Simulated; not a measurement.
# CaO: optics and band edges, part 2 of 3

What do the bands imply for light and for carriers? Levels are solved on a fine mesh after the ground state. Runs: cell and atoms relaxed (PAW); reference run (PAW); unstrained (PAW); all lengths changed by -0.5 % (PAW); all lengths changed by +0.5 % (PAW); z strained by -0.5 %, x and y held (PAW); z strained by +0.5 %, x and y held (PAW); equal xy, yz and zx engineering shears of -0.5 % (PAW); equal xy, yz and zx engineering shears of +0.5 % (PAW); atom 1 moved by (0.010, 0.010, 0.010) Å (PAW); atom 1 moved by (-0.010, -0.010, -0.010) Å (PAW).

DFT r²SCAN.

## Step 3: Reference run, fine mesh, PAW

input.yaml reads:

```yaml
crystal:
  lattice:
    - [0.0, 2.39744023889, 2.39744023889]
    - [2.39744023889, 0.0, 2.39744023889]
    - [2.39744023889, 2.39744023889, 0.0]
  atoms:
    - { symbol: Ca, position: [0.0, 0.0, 0.0] }
    - { symbol: O, position: [0.5, 0.5, 0.5] }
kpoints:
  mp_grid: { grid: [8, 8, 8] }
scf:
  occupations: { method: fixed }
hamiltonian:
  xc: r2scan
  pseudopotentials: { kind: paw }
output:
  forces: true
  stress: true
  eigenvalues: true
  eigenstates:
    nscf_kmesh: { grid: [14, 14, 14] }
    de_dk: true
    e_range: [-9, 14.19911246212]
  optics:
    e_range: [0, 20]
    de: 0.2
    sigma: 0.15
    bands: { spectra_wanted_up_to: 20 }
    nscf_kmesh: { grid: [14, 14, 14] }
checkpoint:
  write: ck
  write_wavefunctions: false
```

On the command line:

```console
dft run input.yaml --threads 1 --pin off --max-ram 3072MiB --backend cpu --events-out ev --progress --plain --runs-dir out
```

Output:

```text
[... 10 set-up lines as earlier in the session ...]
Crystal: 2 atoms, lattice volume = 27.560 Å³
Basis set: ecut = 500 eV, 725 PW (Γ), exchange–correlation on 100×100×100 points (64 copies of the dense FFT grid, shifted against one another)
Bands: 12, of which v1, the nominal top of the filled ones, is band 8 counted from 1 (7 counted from 0)
[... 2 set-up lines as earlier in the session ...]
k-points: 29 of 512
[... 10 set-up lines as earlier in the session ...]
SCF iter   1: F=—  HF=-2394.020208 eV  |F-HF|=—  |Δ(HF+E_count)|=         —  Δρ=1.11e-2  dr2=4.19e-2  dr2_τ=6.20e-2  ethr=1.77e-3  ⟨swp⟩=4.3  Hψ=2042  notcnv=0  defer=12
preconditioner: auto → none  [insulator: Δε(μ)=4.458 eV  Ē_g=19.310 eV  n_scr=8 (ndim 8)  ℏωp=26.5 eV  f_vac=0.000  ε∞_Penn≈2.9]
SCF iter   2: F=—  HF=-2394.098609 eV  |F-HF|=—  |Δ(HF+E_count)|=   7.84e-2  Δρ=1.05e-2  dr2=1.81e-2  dr2_τ=4.11e-3  ethr=2.62e-4  ⟨swp⟩=2.2  Hψ=777  notcnv=0  defer=43
SCF iter   3: F=—  HF=-2394.094408 eV  |F-HF|=—  |Δ(HF+E_count)|=   4.20e-3  Δρ=2.56e-3  dr2=8.43e-4  dr2_τ=8.77e-5  ethr=1.13e-4  ⟨swp⟩=2.0  Hψ=498  notcnv=0  defer=54
SCF iter   4: F=—  HF=-2394.094295 eV  |F-HF|=—  |Δ(HF+E_count)|=   1.13e-4  Δρ=4.49e-4  dr2=1.56e-5  dr2_τ=6.59e-6  ethr=5.27e-6  ⟨swp⟩=3.0  Hψ=608  notcnv=0  defer=54
SCF iter   5: F=—  HF=-2394.094302 eV  |F-HF|=—  |Δ(HF+E_count)|=   7.30e-6  Δρ=6.45e-5  dr2=2.86e-7  dr2_τ=1.04e-7  ethr=9.72e-8  ⟨swp⟩=2.6  Hψ=524  notcnv=0  defer=3
SCF iter   6: F=—  HF=-2394.094303 eV  |F-HF|=—  |Δ(HF+E_count)|=   5.10e-7  Δρ=1.06e-5  dr2=9.50e-9  dr2_τ=2.78e-9  ethr=1.79e-9  ⟨swp⟩=2.0  Hψ=580  notcnv=0
SCF iter   7: F=—  HF=-2394.094303 eV  |F-HF|=—  |Δ(HF+E_count)|=   5.32e-9  Δρ=1.33e-6  dr2=4.77e-10  dr2_τ=4.59e-11  ethr=5.94e-11  ⟨swp⟩=2.0  Hψ=435  notcnv=0
SCF iter   8: F=-2394.094303 eV  HF=-2394.094303 eV  |F-HF|=9.09e-13  |Δ(HF+E_count)|=  2.82e-10  Δρ=2.16e-7  dr2=5.10e-12  dr2_τ=1.21e-12  ethr=1.00e-12  ⟨swp⟩=5.2  Hψ=2141  notcnv=0
SCF 1 converged in 8 iterations: F = -2394.094303 eV  dr2 = 5.10e-12
NSCF: frozen V_eff on 104 k-points
Optics k sum: 0 of 104 k-points
[...]
NSCF: frozen V_eff on 1 k-points
NSCF: frozen V_eff on 1 k-points
NSCF: frozen V_eff on 104 k-points
output.optics: what the bands over the 24 summed would add to eps1, eps2 and the energy-loss function is held between a lower and an upper bound (7 Lanczos steps). eps1, eps2 and their loss function (loss_summed_bands) are given on every row as the summed bands alone make them. Along an axis, on a row where the two bounds hold the loss function to about 1 % of the greater of itself and 0.5 % of |1/eps|, its cell (loss_completed) is given, with the completed eps1 and eps2 that it is formed of (a cell that is left empty reads nan in the table and null in the record). The two bounds hold it so along every axis on all 101 rows up to 20.000 eV. The run works to bound the rows up to 20.000 eV and no higher ones: a peak of the loss function over that energy may be left empty with no warning. To have the run work for it, set output.optics.bands.spectra_wanted_up_to to a higher energy. perfect_screening_sum, loss_f_sum_n_eff and, beside carriers, perfect_screening_limit are those of loss_summed_bands: over the bounded function the two sums would run over rows that are not all bounded, and lack what the bands left out lay past the top of the energy grid. Bounded is said of the bands left out alone, which are those that the basis at basis.ecutwfc holds: it says nothing of that cutoff, of the k-point mesh, of what the sum inside its cells errs by (eps2_relative_error), of the factors of all_electron_strengths, nor of how far the SCF is converged. The bands left out are taken at the k-points, and what their mean over the points' cells stands off that by is in neither bound: the run's estimate of it, which the test of a row counts in, is 0.05 % of |eps| at the most among the values given; where the mean stood off by over 0.5 % the points' spread read 0.1 to 3 times that
SCF converged after 8 iterations
Free energy (F): -2394.094303 eV
Harris-Foulkes:  -2394.094303 eV  (|F-HF|=9.09e-13)
Internal energy: -2394.094303 eV  (E = F + TS)
E sigma→0 (E₀):  -2394.094303 eV
Fermi energy:    7.430529 eV
--- Per-component energies (eV) ---
  E_band       = -112.900166
  E_kinetic    = 457.213303
  E_local      = -887.295667  (includes V_loc(G=0)·N_el)
  E_nonlocal   = 110.435112
  E_hartree    = 294.474971
  E_xc         = -212.388457
  E_vxc        = -302.836681  (∫ρ·V_xc dr)
  E_paw        = -1023.638001  (= ΣΔE_a)
  E_vpaw       = -98.005803  (= ΣTr[D̂ρ^β])
  E_aug_tail   = 0.001010  (compensation charges beyond the density's cutoff)
  E_vtau       = 18.638640  (kinetic-family band-sum trace: ∫τ·v_τ [+ j·A + Jᵃ·Aᵃ] dr)
  E_ewald      = -1132.643967
  E_core_change = -0.252606  (= ΣΔE_core)
  E_smearing   = -0.000000  (= −TS)
  E_closure    = -0.000000  (closes the sum)
  Σ components = -2394.094303   (vs F -2394.094303, Δ=0.00e0)
--- Forces (eV/Å), atoms counted from 1 ---
  atom   1  Ca    -0.00000000     0.00000000     0.00000000
  atom   2  O      0.00000000     0.00000000    -0.00000000
  max |Σ_I F_I| component: 2.00e-29 eV/Å
--- Stress (GPa, compression-positive) ---
       -0.003217      -0.000000       0.000000
       -0.000000      -0.003217      -0.000000
        0.000000      -0.000000      -0.003217
  P = ⅓ Tr σ = -0.0032 GPa (-0.032 kbar)
--- Band table (eV; the first three rows and the last of 29) ---
  k-point 0: bands = ["-31.5955", "-11.4819", "-11.4819", "-11.4819", "-9.0510", "7.4305", "7.4305", "7.4305", "12.9270", "14.3010", "14.3010", "14.3010"]
  k-point 1: bands = ["-31.5804", "-11.7285", "-11.4894", "-11.4894", "-8.7959", "6.9156", "7.2228", "7.2228", "13.6080", "14.2569", "14.5725", "14.5725"]
  k-point 2: bands = ["-31.5439", "-12.1979", "-11.5074", "-11.5074", "-8.3045", "5.9248", "6.7739", "6.7739", "14.3310", "15.0873", "15.2868", "15.2868"]
  k-point 28: bands = ["-31.4601", "-11.9693", "-11.9010", "-11.9010", "-8.3832", "6.1445", "6.3834", "6.3834", "14.3820", "14.3820", "16.6007", "17.7029"]
--- Fermi surface from the table of eigenstates not read: on its mesh, or on one of the eight of every second point, the electrons fill whole bands (an insulator's do; a metal wants a denser output.eigenstates.nscf_kmesh) ---
```

It took 36 s on 1 thread of Intel Xeon Platinum 8259CL at 2.50GHz (Skylake/Cascade Lake), shared host; peak memory 0.76 GiB.

Dielectric function (mesh 14×14×14, lines of 0.15 eV; smoothed further over energy, so single values depart from the program's file; independent particles, no excitons); n, R and the loss function are for light polarised along x:

| E (eV) | Re εxx | Im εxx | n | R | loss |
| --- | --- | --- | --- | --- | --- |
| 1.0 | 3.60 | 0.00 | 1.90 | 0.096 | 0.000 |
| 1.8 | 3.68 | 0.00 | 1.92 | 0.099 | 0.000 |
| 2.6 | 3.82 | 0.00 | 1.96 | 0.104 | 0.000 |
| 3.4 | 4.08 | 0.00 | 2.02 | 0.114 | 0.000 |
| 4.2 | 4.62 | 0.00 | 2.15 | 0.133 | 0.000 |
| 5.0 | 5.27 | 1.24 | 2.31 | 0.162 | 0.042 |
| 5.8 | 5.03 | 2.07 | 2.29 | 0.169 | 0.070 |
| 6.6 | 4.59 | 2.74 | 2.23 | 0.175 | 0.096 |
| 7.4 | 3.93 | 2.90 | 2.10 | 0.167 | 0.122 |
| 8.2 | 4.01 | 3.11 | 2.13 | 0.175 | 0.121 |
| 9.0 | 3.54 | 5.22 | 2.22 | 0.244 | 0.131 |
| 9.8 | 2.64 | 4.22 | 1.95 | 0.210 | 0.170 |
| 10.6 | -1.76 | 5.74 | 1.46 | 0.413 | 0.159 |
| 11.4 | -1.59 | 2.46 | 0.82 | 0.412 | 0.287 |
| 12.2 | -1.05 | 0.74 | 0.34 | 0.540 | 0.448 |
| 13.0 | 0.15 | 0.36 | 0.52 | 0.144 | 2.364 |
| 13.8 | 0.69 | 0.37 | 0.85 | 0.019 | 0.607 |
| 14.6 | 1.03 | 0.28 | 1.03 | 0.005 | 0.246 |
| 15.4 | 1.62 | 0.36 | 1.28 | 0.019 | 0.129 |
| 16.2 | 1.75 | 1.82 | 1.46 | 0.093 | 0.285 |
| 17.0 | 1.10 | 1.26 | 1.18 | 0.063 | 0.449 |
| 17.8 | 0.95 | 1.10 | 1.10 | 0.057 | 0.521 |
| 18.6 | 0.94 | 0.91 | 1.06 | 0.042 | 0.531 |
| 19.4 | 1.32 | 0.76 | 1.19 | 0.028 | 0.326 |

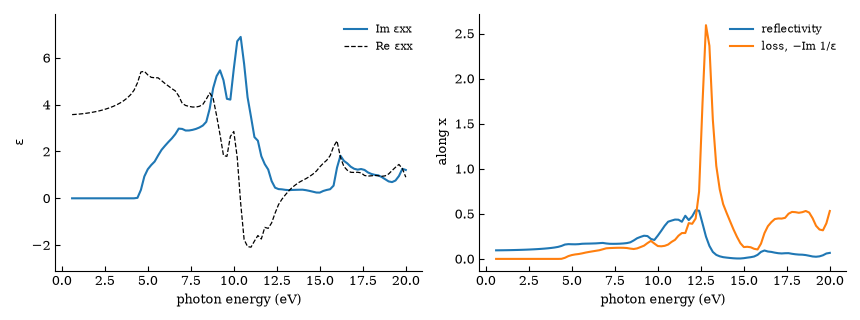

Dielectric function, reflectivity and loss function (mesh 14×14×14, lines of 0.15 eV).

On the fine mesh the gap is 4.199 eV and the least direct gap 4.574 eV.

## Step 4: Reference run, band extrema, PAW

input.yaml reads:

```yaml
crystal:
  lattice:
    - [0.0, 2.39744023889, 2.39744023889]
    - [2.39744023889, 0.0, 2.39744023889]
    - [2.39744023889, 2.39744023889, 0.0]
  atoms:
    - { symbol: Ca, position: [0.0, 0.0, 0.0] }
    - { symbol: O, position: [0.5, 0.5, 0.5] }
kpoints:
  mp_grid: { grid: [8, 8, 8] }
scf:
  occupations: { method: fixed }
hamiltonian:
  xc: r2scan
  pseudopotentials: { kind: paw }
output:
  eigenstates:
    kpoints:
      - [0.0, -0.5, -0.5]
      - [0.0, -0.498092178, -0.498092178]
      - [0.0, -0.496184355, -0.496184355]
      - [0.0, -0.492368711, -0.492368711]
      - [0.001907822, -0.5, -0.498092178]
      - [0.003815645, -0.5, -0.496184355]
      - [0.007631289, -0.5, -0.492368711]
      - [0.001907822, -0.498092178, -0.5]
      - [0.003815645, -0.496184355, -0.5]
      - [0.007631289, -0.492368711, -0.5]
      - [0.001349034, -0.498650966, -0.497301932]
      - [0.002698068, -0.497301932, -0.494603864]
      - [0.005396136, -0.494603864, -0.489207727]
      - [0.002698068, -0.498650966, -0.498650966]
      - [0.005396136, -0.497301932, -0.497301932]
      - [0.010792273, -0.494603864, -0.494603864]
      - [0.002202963, -0.497797037, -0.497797037]
      - [0.004405927, -0.495594073, -0.495594073]
      - [0.008811854, -0.491188146, -0.491188146]
      - [-0.000778865, -0.500778865, -0.49844227]
      - [-0.00155773, -0.50155773, -0.496884539]
      - [-0.003115461, -0.503115461, -0.493769078]
      - [0.0, 0.0, 0.0]
      - [0.0, 0.001907822, 0.001907822]
      - [0.0, 0.003815645, 0.003815645]
      - [0.0, 0.007631289, 0.007631289]
      - [0.001907822, 0.0, 0.001907822]
      - [0.003815645, 0.0, 0.003815645]
      - [0.007631289, 0.0, 0.007631289]
      - [0.001907822, 0.001907822, 0.0]
      - [0.003815645, 0.003815645, 0.0]
      - [0.007631289, 0.007631289, 0.0]
      - [0.001349034, 0.001349034, 0.002698068]
      - [0.002698068, 0.002698068, 0.005396136]
      - [0.005396136, 0.005396136, 0.010792273]
      - [0.002202963, 0.002202963, 0.002202963]
      - [0.004405927, 0.004405927, 0.004405927]
      - [0.008811854, 0.008811854, 0.008811854]
      - [-0.000778865, -0.000778865, 0.00155773]
      - [-0.00155773, -0.00155773, 0.003115461]
      - [-0.003115461, -0.003115461, 0.006230922]
    de_dk: true
    e_range: [-3, 7.199107206137]
checkpoint:
  read: ck
```

On the command line:

```console
dft run input.yaml --threads 1 --pin off --max-ram 3072MiB --backend cpu --events-out ev --progress --plain --runs-dir out
```

Output:

```text
[... 10 set-up lines as earlier in the session ...]
Crystal: 2 atoms, lattice volume = 27.560 Å³
Basis set: ecut = 500 eV, 725 PW (Γ), exchange–correlation on 100×100×100 points (64 copies of the dense FFT grid, shifted against one another)
Bands: 12, of which v1, the nominal top of the filled ones, is band 8 counted from 1 (7 counted from 0)
[... 2 set-up lines as earlier in the session ...]
k-points: 29 of 512
[... 7 set-up lines as earlier in the session ...]
Initial density: read from a saved state, or passed on in memory by an earlier SCF of this step, an earlier step, the calling program or the single point that the run made first
Stability of the state it starts from, as read at its close in the unpolarized treatment: not read negative (Ritz values of 1 − χ₀K, real part plus size of imaginary part, from 0.93 to 1.1, by its mixing steps under the symmetry group of the SCF that read it)
[... 2 set-up lines as earlier in the session ...]
iter 1 solved again at ethr=2.03e-6 eV; its pass at ethr=3.10e-3 eV (dr2=3.25e-4 eV) is discarded
SCF iter   1: F=—  HF=-2394.094303 eV  |F-HF|=—  |Δ(HF+E_count)|=         —  Δρ=8.50e-7  dr2=3.89e-11  dr2_τ=4.35e-11  ethr=2.03e-6  ⟨swp⟩=2.0  Hψ=2874  notcnv=0  defer=47
eigensolver tolerance schedule: the retry pair's looser diagonalisation over-reported the residual by 8352656.63 of it (diagonalisation noise at an unbounded share of the residual, at the tolerance the schedule requests for it); recorded, not acted on — ethr = c·dr2/N_el stays at c = 1.0e-1
preconditioner: auto → none  [insulator: Δε(μ)=4.199 eV  Ē_g=19.173 eV  n_scr=8 (ndim 8)  ℏωp=26.5 eV  f_vac=0.000  ε∞_Penn≈2.9]
SCF iter   2: F=—  HF=-2394.094303 eV  |F-HF|=—  |Δ(HF+E_count)|=   3.21e-9  Δρ=4.99e-7  dr2=3.11e-11  dr2_τ=5.04e-11  ethr=1.00e-12  ⟨swp⟩=3.6  Hψ=804  notcnv=0  defer=5
SCF iter   3: F=-2394.094303 eV  HF=-2394.094303 eV  |F-HF|=2.73e-12  |Δ(HF+E_count)|=  6.37e-12  Δρ=2.69e-7  dr2=4.31e-12  dr2_τ=6.80e-12  ethr=1.00e-12  ⟨swp⟩=3.2  Hψ=1585  notcnv=0
SCF 1 converged in 3 iterations: F = -2394.094303 eV  dr2 = 4.31e-12
NSCF: frozen V_eff on 41 k-points
SCF converged after 3 iterations
Free energy (F): -2394.094303 eV
Harris-Foulkes:  -2394.094303 eV  (|F-HF|=2.73e-12)
Internal energy: -2394.094303 eV  (E = F + TS)
E sigma→0 (E₀):  -2394.094303 eV
Fermi energy:    7.430532 eV
--- Per-component energies (eV) ---
  E_band       = -112.900118
  E_kinetic    = 457.213277
  E_local      = -887.295590  (includes V_loc(G=0)·N_el)
  E_nonlocal   = 110.435093
  E_hartree    = 294.474923
  E_xc         = -212.388454
  E_vxc        = -302.836675  (∫ρ·V_xc dr)
  E_paw        = -1023.637989  (= ΣΔE_a)
  E_vpaw       = -98.005776  (= ΣTr[D̂ρ^β])
  E_aug_tail   = 0.001010  (compensation charges beyond the density's cutoff)
  E_vtau       = 18.638639  (kinetic-family band-sum trace: ∫τ·v_τ [+ j·A + Jᵃ·Aᵃ] dr)
  E_ewald      = -1132.643967
  E_core_change = -0.252606  (= ΣΔE_core)
  E_smearing   = -0.000000  (= −TS)
  E_closure    = 0.000000  (closes the sum)
  Σ components = -2394.094303   (vs F -2394.094303, Δ=0.00e0)
--- Band table (eV; the first three rows and the last of 29) ---
  k-point 0: bands = ["-31.5955", "-11.4819", "-11.4819", "-11.4819", "-9.0510", "7.4305", "7.4305", "7.4305", "12.9270", "14.3010", "14.3010", "14.3010"]
  k-point 1: bands = ["-31.5804", "-11.7285", "-11.4894", "-11.4894", "-8.7959", "6.9156", "7.2228", "7.2228", "13.6080", "14.2569", "14.5725", "14.5725"]
  k-point 2: bands = ["-31.5439", "-12.1979", "-11.5074", "-11.5074", "-8.3045", "5.9249", "6.7739", "6.7739", "14.3310", "15.0873", "15.2868", "15.2868"]
  k-point 28: bands = ["-31.4601", "-11.9693", "-11.9010", "-11.9010", "-8.3832", "6.1445", "6.3834", "6.3834", "14.3820", "14.3820", "16.6007", "17.7029"]
```

It took 2.5 s on 1 thread of Intel Xeon Platinum 8259CL at 2.50GHz (Skylake/Cascade Lake), shared host; peak memory 0.36 GiB.

Band extrema and masses (electron masses, negative for holes; branches count from the edge):

| side | k | valleys | level (eV) | direction | branch | mass |
| --- | --- | --- | --- | --- | --- | --- |
| conduction | X | 3 | 4.199 | 100 | 1 | 1.382 |
| conduction | X | 3 | 4.199 | 010 | 1 | 0.436 |
| conduction | X | 3 | 4.199 | 001 | 1 | 0.436 |
| conduction | X | 3 | 4.199 | 110 | 1 | 0.662 |
| conduction | X | 3 | 4.199 | 111 | 1 | 0.564 |
| valence | Γ | 1 | 0.000 | 100 | 1 | -2.908 |
| valence | Γ | 1 | 0.000 | 100 | 2 | -2.908 |
| valence | Γ | 1 | 0.000 | 100 | 3 | -0.366 |
| valence | Γ | 1 | 0.000 | 010 | 1 | -2.908 |
| valence | Γ | 1 | 0.000 | 010 | 2 | -2.908 |
| valence | Γ | 1 | 0.000 | 010 | 3 | -0.366 |
| valence | Γ | 1 | 0.000 | 001 | 1 | -2.908 |
| valence | Γ | 1 | 0.000 | 001 | 2 | -2.908 |
| valence | Γ | 1 | 0.000 | 001 | 3 | -0.366 |
| valence | Γ | 1 | 0.000 | 110 | 1 | -2.908 |
| valence | Γ | 1 | 0.000 | 110 | 2 | -1.066 |
| valence | Γ | 1 | 0.000 | 110 | 3 | -0.467 |
| valence | Γ | 1 | 0.000 | 111 | 1 | -1.351 |
| valence | Γ | 1 | 0.000 | 111 | 2 | -1.351 |
| valence | Γ | 1 | 0.000 | 111 | 3 | -0.515 |

## Step 5: Unstrained, PAW

input.yaml reads:

```yaml
crystal:
  lattice:
    - [0.0, 2.39744023889, 2.39744023889]
    - [2.39744023889, 0.0, 2.39744023889]
    - [2.39744023889, 2.39744023889, 0.0]
  atoms:
    - { symbol: Ca, position: [0.0, 0.0, 0.0] }
    - { symbol: O, position: [0.5, 0.5, 0.5] }
kpoints:
  mp_grid: { grid: [8, 8, 8] }
scf:
  occupations: { method: fixed }
  convergence: { dr2_threshold: 1.0e-10 }
hamiltonian:
  xc: r2scan
  pseudopotentials: { kind: paw }
output:
  forces: true
  stress: true
  eigenstates:
    kpoints:
      - [0.0, 0.0, 0.0]
      - [0.0, -0.5, -0.5]
      - [-0.5, 0.0, -0.5]
      - [-0.5, -0.5, 0.0]
      - [-0.5, 0.0, 0.0]
      - [0.0, -0.5, 0.0]
      - [0.0, 0.0, -0.5]
      - [-0.5, -0.5, -0.5]
  eigenvalues: true
```

On the command line:

```console
dft run input.yaml --threads 1 --pin off --max-ram 3072MiB --backend cpu --events-out ev --progress --plain --runs-dir out
```

Output, shortened:

```text
[...]
[... 4 set-up lines as earlier in the session ...]
[...]
Crystal: 2 atoms, lattice volume = 27.560 Å³
Basis set: ecut = 500 eV, 725 PW (Γ), exchange–correlation on 100×100×100 points (64 copies of the dense FFT grid, shifted against one another)
[...]
  atom   2  O      0.00000000    -0.00000000     0.00000000
[...]
--- Stress (GPa, compression-positive) ---
       -0.003217       0.000000       0.000000
        0.000000      -0.003217      -0.000000
        0.000000      -0.000000      -0.003217
  P = ⅓ Tr σ = -0.0032 GPa (-0.032 kbar)
--- Band table (eV; the first three rows and the last of 29) ---
  k-point 0: bands = ["-31.5955", "-11.4819", "-11.4819", "-11.4819", "-9.0510", "7.4305", "7.4305", "7.4305", "12.9270", "14.3010", "14.3010", "14.3010"]
[...]
```

Wall time 2.6 s (1 thread of Intel Xeon Platinum 8259CL at 2.50GHz (Skylake/Cascade Lake), shared host); peak memory 0.4 GiB.

Gap on the 8×8×8 mesh: 4.1991 eV.

## Step 6: All lengths changed by -0.5 %, PAW

input.yaml, as its differences from that of step 5:

```diff
@@ -2,5 +2,5 @@
   lattice:
-    - [0.0, 2.39744023889, 2.39744023889]
-    - [2.39744023889, 0.0, 2.39744023889]
-    - [2.39744023889, 2.39744023889, 0.0]
+    - [0.0, 2.3854530377, 2.3854530377]
+    - [2.3854530377, 0.0, 2.3854530377]
+    - [2.3854530377, 2.3854530377, 0.0]
   atoms:
```

On the command line:

```console
dft run input.yaml --threads 1 --pin off --max-ram 3072MiB --backend cpu --events-out ev --progress --plain --runs-dir out
```

Output, shortened:

```text
[...]
[... 4 set-up lines as earlier in the session ...]
[...]
Crystal: 2 atoms, lattice volume = 27.148 Å³
Basis set: ecut = 500 eV, 701 PW (Γ), exchange–correlation on 100×100×100 points (64 copies of the dense FFT grid, shifted against one another)
[...]
  atom   2  O      0.00000000     0.00000000    -0.00000000
[...]
--- Stress (GPa, compression-positive) ---
        1.813755       0.000000       0.000000
       -0.000000       1.813755      -0.000000
        0.000000       0.000000       1.813755
  P = ⅓ Tr σ = 1.8138 GPa (18.138 kbar)
--- Band table (eV; the first three rows and the last of 29) ---
  k-point 0: bands = ["-31.3646", "-11.2400", "-11.2400", "-11.2400", "-8.9122", "7.5979", "7.5979", "7.5979", "13.2249", "14.5061", "14.5061", "14.5061"]
[...]
```

It took 2.5 s on 1 thread of Intel Xeon Platinum 8259CL at 2.50GHz (Skylake/Cascade Lake), shared host; peak memory 0.4 GiB.

Gap on the 8×8×8 mesh: 4.1950 eV.

## Step 7: All lengths changed by +0.5 %, PAW

input.yaml, as its differences from that of step 6:

```diff
@@ -2,5 +2,5 @@
   lattice:
-    - [0.0, 2.3854530377, 2.3854530377]
-    - [2.3854530377, 0.0, 2.3854530377]
-    - [2.3854530377, 2.3854530377, 0.0]
+    - [0.0, 2.40942744009, 2.40942744009]
+    - [2.40942744009, 0.0, 2.40942744009]
+    - [2.40942744009, 2.40942744009, 0.0]
   atoms:
```

On the command line:

```console
dft run input.yaml --threads 1 --pin off --max-ram 3072MiB --backend cpu --events-out ev --progress --plain --runs-dir out
```

Output, shortened:

```text
[...]
[... 4 set-up lines as earlier in the session ...]
[...]
Crystal: 2 atoms, lattice volume = 27.975 Å³
Basis set: ecut = 500 eV, 725 PW (Γ), exchange–correlation on 100×100×100 points (64 copies of the dense FFT grid, shifted against one another)
[...]
  atom   2  O      0.00000000    -0.00000000    -0.00000000
[...]
--- Stress (GPa, compression-positive) ---
       -1.696493       0.000000       0.000000
        0.000000      -1.696493       0.000000
       -0.000000      -0.000000      -1.696493
  P = ⅓ Tr σ = -1.6965 GPa (-16.965 kbar)
--- Band table (eV; the first three rows and the last of 29) ---
  k-point 0: bands = ["-31.8235", "-11.7202", "-11.7202", "-11.7202", "-9.1864", "7.2668", "7.2668", "7.2668", "12.6358", "14.0989", "14.0989", "14.0989"]
[...]
```

It took 2.8 s on 1 thread of Intel Xeon Platinum 8259CL at 2.50GHz (Skylake/Cascade Lake), shared host; peak memory 0.39 GiB.

Gap on the 8×8×8 mesh: 4.2020 eV.

[end of part 2 of 3]
